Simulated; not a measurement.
## Single-point calculation of TaRu

System: TaRu (Pm-3m, 2 atoms in the cell).
Method: DFT r2SCAN, scalar-relativistic, plane waves, PAW, no spin polarisation.

The structure derives from an entry of the Crystallography Open Database.

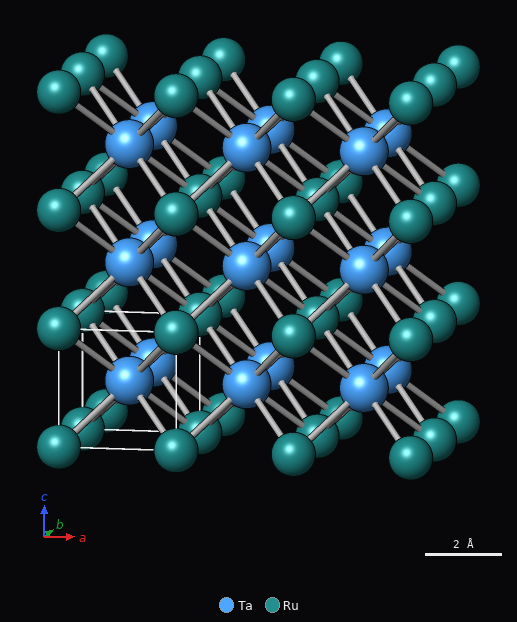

Figure 1. The input geometry (ball-and-stick view of the cell of the calculation, repeated 3 × 2 × 3, seen slightly off an axis). An atom can appear more than once, as a periodic image.

The input
```yaml
crystal:
  lattice:
    - [3.187, 0.0, 0.0]
    - [0.0, 3.187, 0.0]
    - [0.0, 0.0, 3.187]
  atoms:
    - { symbol: Ta, position: [0.5, 0.5, 0.5] }
    - { symbol: Ru, position: [0.0, 0.0, 0.0] }
basis:
  ecutwfc: 500
kpoints:
  mp_grid: { grid: [6, 6, 6] }
hamiltonian:
  xc: r2scan
scf:
  occupations: { method: gaussian, width: 0.1 }
output:
  forces: true
  stress: true
  eigenvalues: true
```

Launch command:
```bash
dft run input.yaml --threads 2 --pin off --max-ram 5120MiB --backend cpu --events-out ev --progress --plain --runs-dir out
```

Log
```
Engine: dft, aarch64-unknown-linux-gnu
Pseudopotentials: kind: paw
Pseudopotential: Ta, paw, valence charge 13, recommended cutoff 500 eV (meta_gga), Ta.paw
Pseudopotential: Ru, paw, valence charge 16, recommended cutoff 500 eV (meta_gga), Ru.paw
Functional definition: r2SCAN
  parameter k0 = 0.174
  parameter k1 = 0.065
  parameter a1 = 4.9479
  exchange = r2scan_x(k0 = k0, k1 = k1, a1 = a1)
  correlation = r2scan_c
Crystal: 2 atoms, lattice volume = 32.370 Å³
Basis set: ecut = 500 eV, 799 PW (Γ), exchange–correlation on 96×96×96 points (64 copies of the dense FFT grid, shifted against one another)
Bands: 19, of which v1, the nominal top of the filled ones, is band 15 counted from 1 (14 counted from 0)
Symmetry: 48 space group operations
Space group: Pm-3m (ITA 221), of the structure as read, at distance tolerance 3.2e-5 Å
k-points: 20 of 216
Non-local potential: Ta, projectors of the file, l = 0: 3, l = 1: 2, l = 2: 2, l = 3: 1
Non-local potential: Ru, projectors of the file, l = 0: 3, l = 1: 2, l = 2: 2, l = 3: 1
PAW form: soft (Blöchl's): semilocal exchange-correlation on the pseudo side does not see the compensation charge
PAW frozen core: Ta, regenerated for the run's functional (the file was generated under x = pbe(κ = 0.804, μ = 0.2195149727645171), c = pbe(β = 0.06672455060314922))
PAW frozen core: Ru, regenerated for the run's functional (the file was generated under x = pbe(κ = 0.804, μ = 0.2195149727645171), c = pbe(β = 0.06672455060314922))
PAW one-centre angular grid: Ta, 590 points (default); XC on 160 Gauss nodes
PAW one-centre angular grid: Ru, 590 points (default); XC on 160 Gauss nodes
Initial density: superposition of atomic densities (neutral atoms: chi_scale 0, normalization atom), corrected by the library's trained network
Initial wavefunctions: pseudopotential atomic-orbital guess
Functional: x = r2scan, c = r2scan; τ floored in thin density (d = 2e-4 eV/Å³)
SCF iter   1: F=—  HF=-15835.628793 eV  |F-HF|=—  |Δ(HF+E_count)|=         —  Δρ=1.00e-2  dr2=1.11e-2  dr2_τ=3.11e-2  ethr=1.77e-3  ⟨swp⟩=5.2  Hψ=1671  notcnv=0
preconditioner: auto → none  [metal: Δε(μ)=0.082 eV  Ē_g=5.727 eV  σ=0.100 eV  W_gap=0.39  n_scr=6 (ndim 8)  ℏωp=23.5 eV  f_vac=0.000  D(μ)=3.31/eV (n_scr^D=32)  sad-step TF]
SCF iter   2: F=—  HF=-15835.646615 eV  |F-HF|=—  |Δ(HF+E_count)|=   1.78e-2  Δρ=6.17e-3  dr2=1.27e-2  dr2_τ=9.59e-4  ethr=3.84e-5  ⟨swp⟩=2.1  Hψ=799  notcnv=0
SCF iter   3: F=—  HF=-15835.651473 eV  |F-HF|=—  |Δ(HF+E_count)|=   4.86e-3  Δρ=1.06e-2  dr2=5.32e-2  dr2_τ=4.70e-3  ethr=3.84e-5  ⟨swp⟩=2.0  Hψ=511  notcnv=0  recentre
SCF iter   4: F=—  HF=-15835.646006 eV  |F-HF|=—  |Δ(HF+E_count)|=   5.47e-3  Δρ=4.80e-3  dr2=2.18e-3  dr2_τ=2.27e-4  ethr=3.84e-5  ⟨swp⟩=2.0  Hψ=498  notcnv=0
SCF iter   5: F=—  HF=-15835.646575 eV  |F-HF|=—  |Δ(HF+E_count)|=   5.69e-4  Δρ=2.33e-3  dr2=5.21e-4  dr2_τ=8.07e-5  ethr=7.52e-6  ⟨swp⟩=1.5  Hψ=478  notcnv=0
SCF iter   6: F=—  HF=-15835.646864 eV  |F-HF|=—  |Δ(HF+E_count)|=   2.88e-4  Δρ=8.10e-4  dr2=3.68e-4  dr2_τ=1.82e-5  ethr=1.80e-6  ⟨swp⟩=2.4  Hψ=587  notcnv=0
SCF iter   7: F=—  HF=-15835.646844 eV  |F-HF|=—  |Δ(HF+E_count)|=   2.02e-5  Δρ=1.68e-4  dr2=1.41e-5  dr2_τ=2.26e-7  ethr=1.27e-6  ⟨swp⟩=1.0  Hψ=376  notcnv=0
SCF iter   8: F=—  HF=-15835.646847 eV  |F-HF|=—  |Δ(HF+E_count)|=   3.47e-6  Δρ=2.02e-5  dr2=1.16e-7  dr2_τ=2.75e-8  ethr=3.45e-10  ⟨swp⟩=4.7  Hψ=1606  notcnv=0
SCF iter   9: F=-15835.646847 eV  HF=-15835.646847 eV  |F-HF|=5.04e-8  |Δ(HF+E_count)|=   1.41e-8  Δρ=1.07e-5  dr2=6.36e-8  dr2_τ=3.13e-9  ethr=3.45e-10  ⟨swp⟩=3.6  Hψ=1068  notcnv=0
SCF 1 converged in 9 iterations: F = -15835.646847 eV  dr2 = 6.36e-8
  greatest PAW one-centre occupation: 0.998 electrons in one spin orbital (limit 2), on the Ta atom at site 0 (counted from 0), in its partial waves of l = 0
SCF converged after 9 iterations
Free energy (F): -15835.646847 eV
Harris-Foulkes:  -15835.646847 eV  (|F-HF|=5.04e-8)
Internal energy: -15835.630096 eV  (E = F + TS)
E sigma→0 (E₀):  -15835.638471 eV
Entropy (-TS):   -0.016751 eV (-8.376 meV/atom)
Fermi energy:    21.045129 eV
--- Per-component energies (eV) ---
  E_band       = -216.614951
  E_kinetic    = 879.171802
  E_local      = -1960.333643  (includes V_loc(G=0)·N_el)
  E_nonlocal   = 357.092142
  E_hartree    = 657.197122
  E_xc         = -388.179077
  E_vxc        = -488.253059  (∫ρ·V_xc dr)
  E_paw        = -11901.690218  (= ΣΔE_a)
  E_vpaw       = -348.667613  (= ΣTr[D̂ρ^β])
  E_aug_tail   = 0.000167  (compensation charges beyond the density's cutoff)
  E_vtau       = 29.975060  (kinetic-family band-sum trace: ∫τ·v_τ [+ j·A + Jᵃ·Aᵃ] dr)
  E_ewald      = -3477.821154
  E_core_change = -1.067236  (= ΣΔE_core)
  E_smearing   = -0.016751  (= −TS)
  E_closure    = 0.000000  (closes the sum)
  Σ components = -15835.646847   (vs F -15835.646847, Δ=0.00e0)
--- Forces (eV/Å), atoms counted from 1 ---
  atom   1  Ta    -0.00000000     0.00000000     0.00000000
  atom   2  Ru    -0.00000000     0.00000000     0.00000000
  max |Σ_I F_I| component: 6.31e-30 eV/Å
--- Stress (GPa, compression-positive) ---
       -7.809972       0.000000       0.000000
        0.000000      -7.809972       0.000000
        0.000000       0.000000      -7.809972
  P = ⅓ Tr σ = -7.8100 GPa (-78.100 kbar)
--- Band table (eV; the first three rows and the last of 20) ---
  k-point 0: bands = ["-54.3705", "-49.5768", "-23.5620", "-23.5620", "-23.5620", "-15.2496", "-15.2496", "-15.2496", "11.7862", "14.9567", "14.9567", "18.5306", "18.5306", "18.5306", "22.1335", "22.1335", "25.1692", "25.1692", "25.1692"]
  k-point 1: bands = ["-54.3681", "-49.5744", "-23.5870", "-23.5572", "-23.5572", "-15.3352", "-15.2497", "-15.2497", "12.4075", "15.2761", "15.3989", "18.4746", "18.4746", "18.7260", "21.4361", "22.3565", "23.6292", "23.6292", "24.7710"]
  k-point 2: bands = ["-54.3632", "-49.5697", "-23.6365", "-23.5477", "-23.5477", "-15.5029", "-15.2498", "-15.2498", "14.0165", "16.1756", "16.1945", "18.4338", "18.4338", "19.1947", "19.8573", "21.7970", "21.7970", "22.4070", "23.9202"]
  k-point 19: bands = ["-54.3460", "-49.5399", "-23.6434", "-23.6434", "-23.6434", "-15.5227", "-15.5227", "-15.5227", "16.9920", "16.9920", "16.9920", "17.9606", "17.9606", "17.9606", "20.8065", "20.8065", "25.4610", "25.4610", "28.4269"]
```

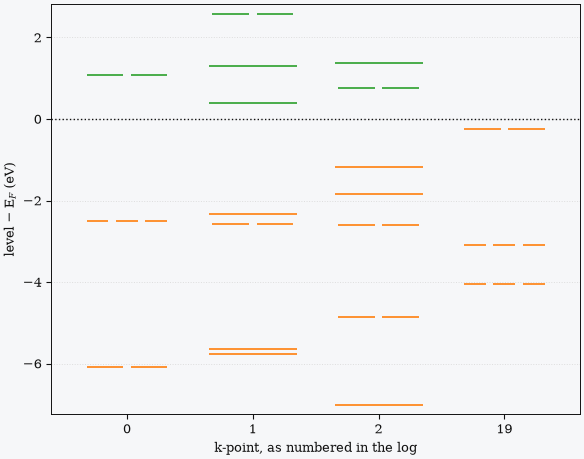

Figure 2. Kohn–Sham levels near the Fermi level (dotted) at the few k-points that the log prints; levels within 0.02 eV of each other stand side by side. The system is metallic on the full mesh.

Key numbers

```csv
quantity,value
outcome,converged
space group (tolerance 0.01 Å),Pm-3m (221)
electrons treated,29
free energy,−15835.6468 eV
Fermi energy,21.045 eV
gap on the k-point mesh,none (metallic)
pressure,−7.81 GPa
largest force (length of the vector),under 0.001 eV/Å
hardware,"2 threads of Arm Neoverse V2, 24 GiB of memory available, shared host"
wall time,1.1 s (CPU time 2.1 s)
peak memory,0.35 GiB
```

Notes

Spin–orbit coupling is left out, which matters for Ta. The cell is under a tension of 7.8 GPa at this level, so it is not at its equilibrium volume.
